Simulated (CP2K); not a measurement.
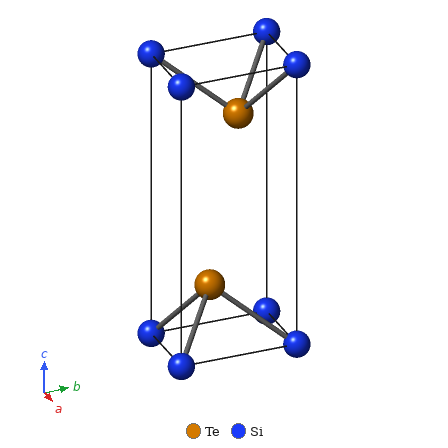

System: SiTe₂, space group P-3m1 (No. 164). The picture shows the conventional cell.

The given structure:
```
CELL_PARAMETERS angstrom
3.80047 0.00000 0.00000
-1.90024 3.29130 0.00000
0.00000 0.00000 7.07909
ATOMIC_POSITIONS crystal
Te 0.66667 0.33333 0.22659
Te 0.33333 0.66667 0.77341
Si 0.00000 0.00000 0.00000
```

Computed with CP2K 2026.2: DFT in Gaussian orbitals with a plane-wave density, no spin polarisation; energies at scaled volumes of the given cell, shape and fractions fixed, counted from the fit's minimum, third-order Birch-Murnaghan fit. Level: PBE.

```csv
setting,value
k mesh,8×8×4
occupations,Fermi–Dirac
smearing width,0.05 eV
potentials,GTH PBE with UZH TZVP basis
density cutoff,6123 eV
program settings,"ngrids 5, basis sets Te TZVP-MOLOPT-PBE-GTH-q6, basis sets Si TZVP-MOLOPT-PBE-GTH-q4, cutoff ry 450 Ry, rel cutoff ry 60 Ry"
```

Predict the energy against volume. The volume takes the values 27.75, 28.34, 28.93, 29.52, 30.11, 30.70, 31.29 Å³/atom.

A third-order Birch–Murnaghan fit gives V0 = 30.30 Å³/atom, B0 = 50.8 GPa and B′ = 4.6. The energy is 40.27 meV/atom at volume 27.75 Å³/atom and 4.79 meV/atom at 31.29 Å³/atom; the lowest computed point is at volume 30.11 Å³/atom (0.20 meV/atom), and no other minimum shows.

```
volume (Å³/atom)  energy (meV/atom)
           27.75              40.27
           28.34              22.90
           28.93              10.79
           29.52               3.38
           30.11               0.20
           30.70               0.80
           31.29               4.79
```

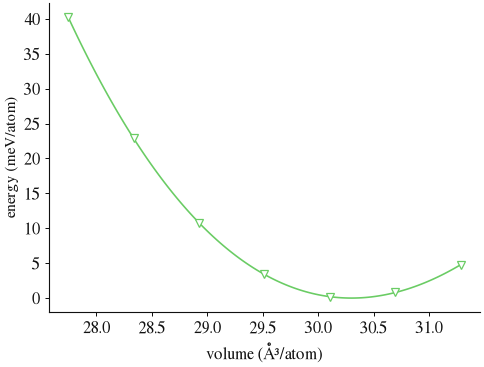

Keep in mind: shape and atomic fractions are frozen while scaling, which makes layered, chain and framework solids too stiff.

Cost: the PBE equation of state behind this (3 atoms in its input) took 98 s on one thread of Arm Neoverse V1. The host was shared with other jobs.
